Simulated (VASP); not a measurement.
# How the atoms sit in CePd₃

CePd₃ in the cubic space group Pm3̄m; a = 4.086 Å. The picture shows the structure after relaxing cell and atoms with PBEsol in VASP.

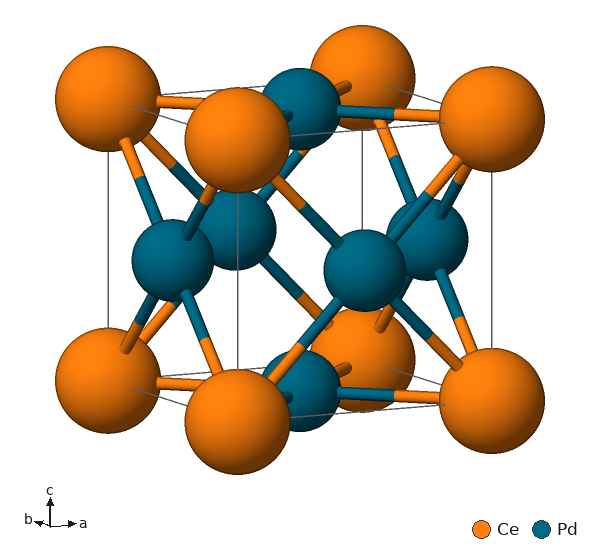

The picture shows more atoms than one cell owns: a corner is shared by eight cells, an edge by four and a face by two. That gives:

| element | place | drawn | share of each | atoms |
| --- | --- | --- | --- | --- |
| Ce | at a corner | 8 | 1/8 | 1 |
| Pd | on a face | 6 | 1/2 | 3 |

So the cell holds 1 Ce and 3 Pd, which is one formula unit of CePd₃.

Its volume is 68.21 Å³ and the atoms in it weigh 459.38 u, so the density is 459.38 × 1.6605 / 68.21 = 11.18 g/cm³.

Measured cost: 79 s on 4 MPI ranks of AMD EPYC 7R43 (Zen 3), shared host (VASP, cell relaxation, PBEsol, spin-polarised, CePd3, 4 atoms, k-mesh 8×8×8, cutoff 270 eV).
